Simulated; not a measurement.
## AgO2 (model structure) sheet: optical absorption

Wanted: the polarisability per area and the absorbance of a AgO2 (model structure) sheet. The cell was made here by substitution or stacking, whether or not such a phase is known.

Calculated with an electronic-structure code; DFT, PBE, plane-wave PAW, default files, scalar-relativistic, independent-particle optical response without local fields.

## (1) The starting structure

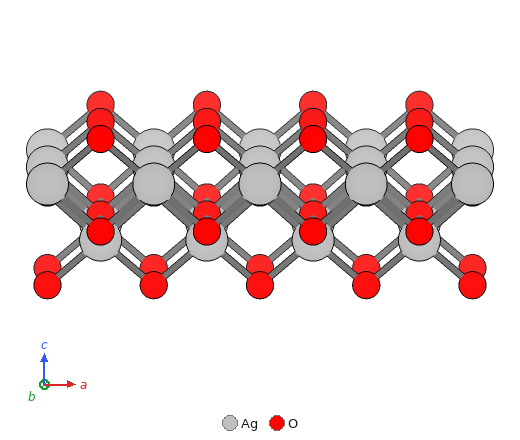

The cell as given, nearly edge on (silver light grey, oxygen red). 4×2×1 cells are drawn. Some periodic images of atoms are drawn too.

The cell holds 6 atoms: 2 Ag and 4 O. Cell: a = 2.950 Å, b = 4.536 Å, c = 32.442 Å, α = 90.0°, β = 90.0°, γ = 90.0°. All Cu replaced by Ag in a single layer of CuO2. Vacuum lies along c. The height across the vacuum is the one that the program set for its solve, not the one typed.

## (2) Relaxation

The structure was built or cut out here, so it is relaxed before any spectrum is computed.

This step: DFT, PBE, plane-wave PAW, default files, scalar-relativistic, relaxation.

input.yaml reads:

```yaml
crystal:
  lattice:
    - [2.95043906, 0.0, 0.0]
    - [0.0, 4.53591665, 0.0]
    - [0.0, 0.0, 20.13762492]
  atoms:
    - { symbol: Ag, position: [0.0, 0.0, 0.54472051] }
    - { symbol: Ag, position: [0.5, 0.5, 0.45527949] }
    - { symbol: O, position: [0.0, 0.5, 0.52106129] }
    - { symbol: O, position: [0.0, 0.5, 0.39271334] }
    - { symbol: O, position: [0.5, 0.0, 0.47893871] }
    - { symbol: O, position: [0.5, 0.0, 0.60728666] }
  periodic: [true, true, false]
kpoints:
  mp_grid: { grid: [9, 6, 1] }
scf:
  occupations: { method: fermi_dirac, width: 0.05 }
hamiltonian:
  xc: pbe
  pseudopotentials: { kind: paw }
output:
  forces: true
  stress: true
relax:
  f_tol: 0.02
  max_steps: 50
  cell: {}
```

On the command line:

```sh
> dft run input.yaml --threads 4 --pin off --max-ram 8192MiB --backend cpu --events-out ev --progress --plain --runs-dir out
```

Numbers of over 12 decimals in the logs are rounded to 6 here.

What it wrote:

```text
Warning: crystal.periodic: the lattice vector that does not repeat stood 0.000° off the slab's normal, 20.138 Å along it as the deck builds it. The run solves the slab on a vector along the normal, 32.442 Å long, with every atom where it was (on the deck's vector they left 15.82 Å outside them, and the widest stretch free of ions among them is 1.26 Å). A fractional position that the run reports is one of the run's ce [...]
crystal.periodic: the lattice vector that does not repeat stood 0.000° off the slab's normal, 20.138 Å along it as the deck builds it. The run solves the slab on a vector along the normal, 32.442 Å long, with every atom where it was (on the deck's vector they left 15.82 Å outside them, and the widest stretch free of ions among them is 1.26 Å). A fractional position that the run reports is one of the run's cell, which [...]
Engine: dft, aarch64-unknown-linux-gnu
Pseudopotentials: kind: paw
Pseudopotential: Ag, paw, valence charge 19, recommended cutoff 420 eV (normal), Ag.paw
Pseudopotential: O, paw, valence charge 6, recommended cutoff 420 eV (normal), O.paw
Functional definition: PBE
  parameter kappa = 0.804
  parameter beta = 0.066725
  exchange = pbe_x(kappa = kappa, mu = beta*pi^2/3)
  correlation = pbe_c(beta = beta)
Crystal: 6 atoms, lattice volume = 434.169 Å³
Basis set: ecut = 420 eV, 8427 PW (Γ), exchange–correlation on 40×64×450 points (8 copies of the dense FFT grid, shifted against one another)
Bands: 38, of which v1, the nominal top of the filled ones, is band 31 counted from 1 (30 counted from 0)
Symmetry: 8 space group operations
Space group: Pmmn (ITA 59), of the structure as read, at distance tolerance 7.6e-5 Å
k-points: 20 of 54
Non-local potential: Ag, projectors of the file, l = 0: 3, l = 1: 2, l = 2: 2, l = 3: 1
Non-local potential: O, projectors of the file, l = 0: 2, l = 1: 2, l = 2: 1
PAW form: soft (Blöchl's): semilocal exchange-correlation on the pseudo side does not see the compensation charge
PAW one-centre angular grid: Ag, 590 points (default); XC on 64 Gauss nodes
PAW one-centre angular grid: O, 110 points (default); XC on 64 Gauss nodes
Initial density: superposition of atomic densities (neutral atoms: chi_scale 0, normalization atom), corrected by the library's trained network
Initial wavefunctions: pseudopotential atomic-orbital guess
Functional: x = pbe(κ = 0.804, μ = 0.219515), c = pbe(β = 0.066725)
SCF iter   1: F=—  HF=-17438.097388 eV  |F-HF|=—  |Δ(HF+E_count)|=         —  Δρ=5.45e-3  dr2=4.54e-2  ethr=1.77e-3  ⟨swp⟩=13.0  Hψ=5111  notcnv=0  defer=1
preconditioner: auto → LDOS  [metal: Δε(μ)=0.037 eV  Ē_g=11.794 eV  σ=0.050 eV  W_gap=0.18  n_scr=50 (ndim 8)  ℏωp=12.1 eV  f_vac=0.814  D(μ)=3.98/eV (n_scr^D=12)  β→1.0]
SCF iter   2: F=—  HF=-17438.084871 eV  |F-HF|=—  |Δ(HF+E_count)|=   1.25e-2  Δρ=1.98e-3  dr2=2.47e-2  ethr=7.32e-5  ⟨swp⟩=5.0  Hψ=2157  notcnv=0  defer=16
SCF iter   3: F=—  HF=-17438.082255 eV  |F-HF|=—  |Δ(HF+E_count)|=   2.62e-3  Δρ=8.42e-4  dr2=3.21e-3  ethr=3.99e-5  ⟨swp⟩=3.0  Hψ=1262  notcnv=0  defer=16
SCF iter   4: F=—  HF=-17438.082618 eV  |F-HF|=—  |Δ(HF+E_count)|=   3.63e-4  Δρ=1.31e-4  dr2=7.20e-5  ethr=5.18e-6  ⟨swp⟩=3.5  Hψ=1642  notcnv=0  defer=16
SCF iter   5: F=—  HF=-17438.082451 eV  |F-HF|=—  |Δ(HF+E_count)|=   1.67e-4  Δρ=6.47e-5  dr2=3.44e-5  ethr=1.16e-7  ⟨swp⟩=2.6  Hψ=1430  notcnv=0  defer=16
SCF iter   6: F=—  HF=-17438.082463 eV  |F-HF|=—  |Δ(HF+E_count)|=   1.17e-5  Δρ=2.64e-5  dr2=3.79e-6  ethr=5.55e-8  ⟨swp⟩=2.2  Hψ=1179  notcnv=0  defer=16
SCF iter   7: F=—  HF=-17438.082466 eV  |F-HF|=—  |Δ(HF+E_count)|=   3.23e-6  Δρ=7.34e-6  dr2=2.40e-7  ethr=6.11e-9  ⟨swp⟩=2.2  Hψ=1202  notcnv=0  defer=16
SCF iter   8: F=-17438.082467 eV  HF=-17438.082467 eV  |F-HF|=2.16e-7  |Δ(HF+E_count)|=   1.08e-6  Δρ=1.66e-6  dr2=1.03e-8  ethr=1.61e-10  ⟨swp⟩=6.8  Hψ=3445  notcnv=0
SCF 1 converged in 8 iterations: F = -17438.082467 eV  dr2 = 1.03e-8
  greatest PAW one-centre occupation: 1.001 electrons in one spin orbital (limit 2), on the Ag atom at site 1 (counted from 0), in its partial waves of l = 0
relax step   1: F+E_penalty+E_count = -17438.08246706 eV  Δ(F+E_penalty+E_count) = +0.000e0 eV  max|allowed force component| = 1.244e0 eV/Å  Δτ_max = 0.0000 Å  P = +7.469 N/m  Ω = 434.169 Å³  fix = [c, alpha, beta]  reactions: c +0.000 N/m  (8 SCF iters, dr2 threshold 1.00e-7 eV, accepted)
Crystal: 6 atoms, lattice volume = 450.822 Å³
Basis set: ecut = 420 eV, 8789 PW (Γ), exchange–correlation on 40×64×450 points (8 copies of the dense FFT grid, shifted against one another)
Initial density: handed on by an earlier stage of this run
Initial wavefunctions: those handed on with the density
iter 1 solved again at ethr=1.53e-3 eV; its pass at ethr=3.10e-3 eV (dr2=9.50e-1 eV) is discarded
SCF iter   1: F=—  HF=-17438.396667 eV  |F-HF|=—  |Δ(HF+E_count)|=         —  Δρ=1.26e-2  dr2=9.48e-1  ethr=1.53e-3  ⟨swp⟩=2.0  Hψ=4542  notcnv=0
preconditioner: auto → LDOS  [metal: Δε(μ)=0.003 eV  Ē_g=11.486 eV  σ=0.050 eV  W_gap=0.01  n_scr=50 (ndim 8)  ℏωp=11.9 eV  f_vac=0.810  D(μ)=6.96/eV (n_scr^D=34)  β→1.0]
SCF iter   2: F=—  HF=-17438.273835 eV  |F-HF|=—  |Δ(HF+E_count)|=   1.23e-1  Δρ=6.35e-3  dr2=8.54e-2  ethr=1.53e-3  ⟨swp⟩=4.5  Hψ=1478  notcnv=0  defer=4
SCF iter   3: F=—  HF=-17438.318475 eV  |F-HF|=—  |Δ(HF+E_count)|=   4.46e-2  Δρ=4.75e-3  dr2=1.88e-1  ethr=1.38e-4  ⟨swp⟩=3.9  Hψ=1917  notcnv=0  defer=16
SCF iter   4: F=—  HF=-17438.306940 eV  |F-HF|=—  |Δ(HF+E_count)|=   1.15e-2  Δρ=1.75e-3  dr2=1.30e-2  ethr=1.38e-4  ⟨swp⟩=2.0  Hψ=855  notcnv=0  defer=16
SCF iter   5: F=—  HF=-17438.312400 eV  |F-HF|=—  |Δ(HF+E_count)|=   5.46e-3  Δρ=7.37e-4  dr2=2.15e-3  ethr=2.10e-5  ⟨swp⟩=2.8  Hψ=1393  notcnv=0  defer=17
SCF iter   6: F=—  HF=-17438.312411 eV  |F-HF|=—  |Δ(HF+E_count)|=   1.05e-5  Δρ=1.82e-4  dr2=1.08e-4  ethr=3.46e-6  ⟨swp⟩=3.4  Hψ=1619  notcnv=0  defer=17
SCF iter   7: F=—  HF=-17438.312350 eV  |F-HF|=—  |Δ(HF+E_count)|=   6.07e-5  Δρ=5.50e-5  dr2=1.08e-5  ethr=1.74e-7  ⟨swp⟩=2.8  Hψ=1534  notcnv=0  defer=16
SCF iter   8: F=—  HF=-17438.312358 eV  |F-HF|=—  |Δ(HF+E_count)|=   8.15e-6  Δρ=2.59e-5  dr2=3.04e-6  ethr=1.74e-8  ⟨swp⟩=2.9  Hψ=1405  notcnv=0  defer=16
SCF iter   9: F=—  HF=-17438.312364 eV  |F-HF|=—  |Δ(HF+E_count)|=   5.77e-6  Δρ=1.13e-5  dr2=8.04e-7  ethr=4.90e-9  ⟨swp⟩=2.4  Hψ=1183  notcnv=0  defer=16
SCF iter  10: F=-17438.312365 eV  HF=-17438.312365 eV  |F-HF|=2.30e-7  |Δ(HF+E_count)|=   1.02e-6  Δρ=2.02e-6  dr2=1.88e-8  ethr=9.68e-10  ⟨swp⟩=5.5  Hψ=2933  notcnv=0
SCF 2 converged in 10 iterations: F = -17438.312365 eV  dr2 = 1.88e-8
[...]
SCF iter   4: F=—  HF=-17438.334121 eV  |F-HF|=—  |Δ(HF+E_count)|=   4.85e-4  Δρ=4.79e-4  dr2=9.75e-4  ethr=8.89e-6  ⟨swp⟩=2.1  Hψ=914  notcnv=0  defer=12
SCF iter   5: F=—  HF=-17438.334512 eV  |F-HF|=—  |Δ(HF+E_count)|=   3.91e-4  Δρ=5.34e-5  dr2=4.07e-6  ethr=1.57e-6  ⟨swp⟩=2.4  Hψ=1294  notcnv=0  defer=12
SCF iter   6: F=—  HF=-17438.334513 eV  |F-HF|=—  |Δ(HF+E_count)|=   1.49e-6  Δρ=1.58e-5  dr2=1.08e-6  ethr=9.68e-10  ⟨swp⟩=7.7  Hψ=4003  notcnv=0
SCF iter   7: F=-17438.334514 eV  HF=-17438.334514 eV  |F-HF|=5.68e-7  |Δ(HF+E_count)|=   4.34e-7  Δρ=4.34e-6  dr2=1.06e-7  ethr=9.68e-10  ⟨swp⟩=5.0  Hψ=2893  notcnv=0
SCF 3 converged in 7 iterations: F = -17438.334514 eV  dr2 = 1.06e-7
relax step   3: F+E_penalty+E_count = -17438.33451445 eV  Δ(F+E_penalty+E_count) = -2.215e-2 eV  max|allowed force component| = 1.115e-1 eV/Å  Δτ_max = 0.0102 Å  P = +0.269 N/m  Ω = 457.470 Å³  energy of the carried Pulay correction = -1.681e-2 eV  fix = [c, alpha, beta]  reactions: c +0.000 N/m  (7 SCF iters, dr2 threshold 6.00e-7 eV, accepted)
[...]
relax step   4: F+E_penalty+E_count = -17438.33748342 eV  Δ(F+E_penalty+E_count) = -2.969e-3 eV  max|allowed force component| = 6.899e-2 eV/Å  Δτ_max = 0.0055 Å  P = +0.313 N/m  Ω = 455.453 Å³  energy of the carried Pulay correction = -1.539e-2 eV  fix = [c, alpha, beta]  reactions: c +0.000 N/m  (6 SCF iters, dr2 threshold 6.00e-7 eV, accepted)
[...]
relax step   5: F+E_penalty+E_count = -17438.33809312 eV  Δ(F+E_penalty+E_count) = -6.097e-4 eV  max|allowed force component| = 8.435e-3 eV/Å  Δτ_max = 0.0124 Å  P = +0.021 N/m  Ω = 456.305 Å³  energy of the carried Pulay correction = -1.599e-2 eV  fix = [c, alpha, beta]  reactions: c +0.000 N/m  (6 SCF iters, dr2 threshold 3.39e-7 eV, accepted)
[...]
relax step   6: F+E_penalty+E_count = -17438.36037148 eV  Δ(F+E_penalty+E_count) = -2.228e-2 eV  max|allowed force component| = 7.760e-3 eV/Å  Δτ_max = 0.0000 Å  P = +0.324 N/m  Ω = 456.305 Å³  fix = [c, alpha, beta]  reactions: c +0.000 N/m  stress off target by 3.82e-1 N/m on what of the cell is left free  SCF on the basis re-selected at this cell (its energy is not comparable with the rows above)  (9 SCF iters)
[...]
relax step   7: F+E_penalty+E_count = -17438.35901830 eV  Δ(F+E_penalty+E_count) = +1.353e-3 eV  max|allowed force component| = 2.147e-2 eV/Å  Δτ_max = 0.0093 Å  P = +0.028 N/m  Ω = 459.491 Å³  energy of the carried Pulay correction = -2.336e-3 eV  fix = [c, alpha, beta]  reactions: c +0.000 N/m  (7 SCF iters, dr2 threshold 1.78e-7 eV, accepted)
[...]
relax step   8: F+E_penalty+E_count = -17438.35881591 eV  Δ(F+E_penalty+E_count) = +2.024e-4 eV  max|allowed force component| = 6.040e-3 eV/Å  Δτ_max = 0.0010 Å  P = -0.003 N/m  Ω = 459.791 Å³  energy of the carried Pulay correction = -2.562e-3 eV  fix = [c, alpha, beta]  reactions: c -0.000 N/m  (6 SCF iters, dr2 threshold 2.88e-8 eV, accepted)
iter 1 solved again at ethr=7.38e-7 eV; its pass at ethr=3.10e-3 eV (dr2=4.58e-4 eV) is discarded
SCF iter   1: F=—  HF=-17438.360572 eV  |F-HF|=—  |Δ(HF+E_count)|=         —  Δρ=4.64e-5  dr2=7.88e-7  ethr=7.38e-7  ⟨swp⟩=4.5  Hψ=7515  notcnv=0
eigensolver tolerance schedule: the retry pair's looser diagonalisation over-reported the residual by 579.57 of it (diagonalisation noise at 0.16 of the residual, at the tolerance the schedule requests for it); recorded, not acted on — ethr = c·dr2/N_el stays at c = 1.0e-1
preconditioner: auto → LDOS  [metal: Δε(μ)=0.023 eV  Ē_g=11.246 eV  σ=0.050 eV  W_gap=0.11  n_scr=50 (ndim 8)  ℏωp=11.7 eV  f_vac=0.810  D(μ)=5.09/eV (n_scr^D=24)  β→1.0]
SCF iter   2: F=—  HF=-17438.361461 eV  |F-HF|=—  |Δ(HF+E_count)|=   8.90e-4  Δρ=1.19e-5  dr2=4.20e-7  ethr=1.27e-9  ⟨swp⟩=4.1  Hψ=2477  notcnv=0  defer=2
SCF iter   3: F=—  HF=-17438.361455 eV  |F-HF|=—  |Δ(HF+E_count)|=   6.34e-6  Δρ=3.25e-6  dr2=2.29e-8  ethr=6.77e-10  ⟨swp⟩=2.5  Hψ=1322  notcnv=0  defer=2
SCF iter   4: F=—  HF=-17438.361461 eV  |F-HF|=—  |Δ(HF+E_count)|=   6.11e-6  Δρ=1.94e-6  dr2=2.02e-8  ethr=3.70e-11  ⟨swp⟩=2.9  Hψ=1548  notcnv=0  defer=2
SCF iter   5: F=—  HF=-17438.361461 eV  |F-HF|=—  |Δ(HF+E_count)|=   4.21e-7  Δρ=9.50e-7  dr2=4.18e-9  ethr=3.27e-11  ⟨swp⟩=2.0  Hψ=1027  notcnv=0  defer=2
SCF iter   6: F=—  HF=-17438.361461 eV  |F-HF|=—  |Δ(HF+E_count)|=   5.83e-8  Δρ=3.49e-7  dr2=6.00e-10  ethr=6.74e-12  ⟨swp⟩=3.0  Hψ=1352  notcnv=0  defer=2
SCF iter   7: F=—  HF=-17438.361461 eV  |F-HF|=—  |Δ(HF+E_count)|=   4.11e-8  Δρ=9.69e-8  dr2=4.19e-11  ethr=1.00e-12  ⟨swp⟩=3.5  Hψ=1586  notcnv=0  defer=2
SCF iter   8: F=-17438.361461 eV  HF=-17438.361461 eV  |F-HF|=8.56e-9  |Δ(HF+E_count)|=   1.84e-9  Δρ=3.72e-8  dr2=8.56e-12  ethr=1.00e-12  ⟨swp⟩=8.6  Hψ=4492  notcnv=0
SCF 9 converged in 8 iterations: F = -17438.361461 eV  dr2 = 8.56e-12
relax step   9: F+E_penalty+E_count = -17438.36146149 eV  Δ(F+E_penalty+E_count) = -2.646e-3 eV  max|allowed force component| = 6.095e-3 eV/Å  Δτ_max = 0.0000 Å  P = +0.011 N/m  Ω = 459.791 Å³  fix = [c, alpha, beta]  reactions: c +0.000 N/m  stress off target by 1.97e-2 N/m on what of the cell is left free  SCF on the basis re-selected at this cell (its energy is not comparable with the rows above)  (8 SCF iters)
basis re-selected at this cell: Δ(F+E_penalty+E_count) = -2.646e-3 eV, ΔP = +0.014 N/m vs the last step (what re-selecting the basis moved, of the pressure what is left beyond the Pulay correction that the steps carried, after the strain that the cell walked since its last selection, with what the two solves' SCF thresholds leave and, on support functions, any second-order correction that the steps lacked; it is no m [...]
SCF converged after 8 iterations
Free energy (F): -17438.361461 eV
Harris-Foulkes:  -17438.361461 eV  (|F-HF|=8.56e-9)
Internal energy: -17438.319704 eV  (E = F + TS)
E sigma→0 (E₀):  -17438.340583 eV
Entropy (-TS):   -0.041758 eV (-6.960 meV/atom)
Fermi energy:    -8.042157 eV
--- Per-component energies (eV) ---
  E_band       = -1808.805584
  E_kinetic    = 1728.775618
  E_local      = -169926.328303  (includes V_loc(G=0)·N_el)
  E_nonlocal   = 349.882668
  E_hartree    = 83910.502852
  E_xc         = -657.959920
  E_vxc        = -837.085587  (∫ρ·V_xc dr)
  E_paw        = -8422.974159  (= ΣΔE_a)
  E_vpaw       = -945.065064  (= ΣTr[D̂ρ^β])
  E_aug_tail   = 0.009956  (compensation charges beyond the density's cutoff)
  E_ewald      = 75579.771585
  E_smearing   = -0.041758  (= −TS)
  E_closure    = 0.000000  (closes the sum)
  Σ components = -17438.361461   (vs F -17438.361461, Δ=0.00e0)
--- Forces (eV/Å), atoms counted from 1 ---
  atom   1  Ag    -0.00000000    -0.00000000     0.00609540
  atom   2  Ag     0.00000000     0.00000000    -0.00609540
  atom   3  O     -0.00000000    -0.00000000     0.00185167
  atom   4  O     -0.00000000    -0.00000000     0.00412349
  atom   5  O      0.00000000     0.00000000    -0.00185167
  atom   6  O      0.00000000     0.00000000    -0.00412349
  max |Σ_I F_I| component: 8.67e-19 eV/Å
--- 2D stress c σ (N/m, compression-positive) ---
        0.002826      -0.000000       0.000000
       -0.000000       0.019747      -0.000000
        0.000000      -0.000000       0.000000
  P = ½ c Tr σ = 0.0113 N/m
--- Relaxed structure (7 steps of the walk, 7 accepted, 2 SCFs on fresh bases) ---
  F+E_penalty+E_count = -17438.36146149 eV   max|allowed force component| = 6.095e-3 eV/Å   (the final SCF, on the basis selected at the relaxed cell)
  cell:  # Å, volume = 459.7914 Å³
    - [3.064904, 0, 0]
    - [0, 4.624198, 0]
    - [0, 0, 32.441994]
  atoms:
    - { symbol: Ag, position: [-8.20441931896894e-19, 0, 0.339467] }
    - { symbol: Ag, position: [0.500000, 0.5, 0.281260] }
    - { symbol: O, position: [-1.285678892203671e-19, 0.5, 0.323647] }
    - { symbol: O, position: [9.270473429356474e-19, 0.5, 0.242249] }
    - { symbol: O, position: [0.500000, 0, 0.297080] }
    - { symbol: O, position: [0.500000, 0, 0.378478] }
```

The job ended after 39 s (4 threads of Arm Neoverse V2, shared host; peak memory 0.9 GiB; 2.4 min of CPU time).

With the open boundary the program solves in a cell lengthened to 32.4 Å along the normal; volumes below are of that cell.

Step by step:

```csv
step,energy less that of the first step (eV),largest force component (eV/Å),volume (Å³)
1,0.0000,1.2444,434.17
2,-0.2299,0.3729,450.82
3,-0.2520,0.1115,457.47
4,-0.2550,0.0690,455.45
5,-0.2556,0.0084,456.30
6*,-0.2779,0.0078,456.30
7,-0.2766,0.0215,459.49
8,-0.2763,0.0060,459.79
9*,-0.2790,0.0061,459.79
```

Relaxation steps marked * repeat the geometry before them on a plane-wave basis chosen anew for their cell, so energy and pressure can jump there.

The run keeps the 8 symmetry operations that it works with, so distortions that break them were not tested.

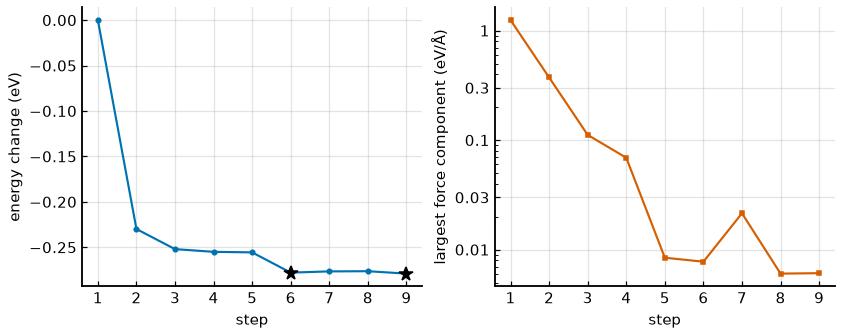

Energy and largest force along the relaxation. Stars mark steps on a basis chosen anew.

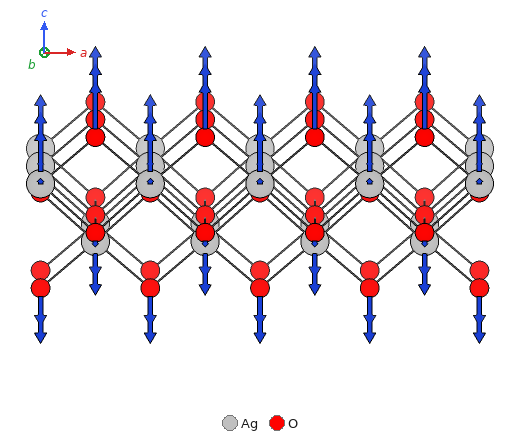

Displacements in the relaxation, exaggerated, measured against the changing cell; the longest in the cell stands for 0.05 Å. 4×2×1 cells are drawn. Some periodic images of atoms are drawn too.

```csv
cell as run,before,after,change
a (Å),2.950,3.065,+3.9 %
b (Å),4.536,4.624,+1.9 %
```

The atoms that moved most (Å, along periodic axes as changes of fractional coordinates times the final cell, across vacuum about the mean position):

```csv
atom,dx,dy,dz,length
O6,0.000,0.000,0.049,0.049
O4,0.000,0.000,-0.049,0.049
Ag1,0.000,0.000,0.044,0.044
Ag2,0.000,0.000,-0.044,0.044
O5,0.000,0.000,-0.007,0.007
O3,0.000,0.000,0.007,0.007
```

The relaxed structure:

```cif
data_structure
_symmetry_space_group_name_H-M 'P 1'
_symmetry_Int_Tables_number 1
_cell_length_a 3.0649
_cell_length_b 4.6242
_cell_length_c 32.4420
_cell_angle_alpha 90.000
_cell_angle_beta 90.000
_cell_angle_gamma 90.000
_cell_volume 459.79
loop_
_atom_site_label
_atom_site_type_symbol
_atom_site_fract_x
_atom_site_fract_y
_atom_site_fract_z
_atom_site_occupancy
Ag1 Ag 0.00000 0.00000 0.33947 1
Ag2 Ag 0.50000 0.50000 0.28126 1
O3 O 0.00000 0.50000 0.32365 1
O4 O 0.00000 0.50000 0.24225 1
O5 O 0.50000 0.00000 0.29708 1
O6 O 0.50000 0.00000 0.37848 1
```

The relaxation ends with a largest force component of 0.0061 eV/Å.

[end of part 1 of 2]

[Logs are printed without paths, hosts, clocks, repeated set-up lines and the standing remarks that a program may print on its own settings, such as how far it seeks lower states.]

[Hosts, paths, dates, database ids (printed as entryN), source tags and the programs' standing remarks are cut or masked in the printed files.]
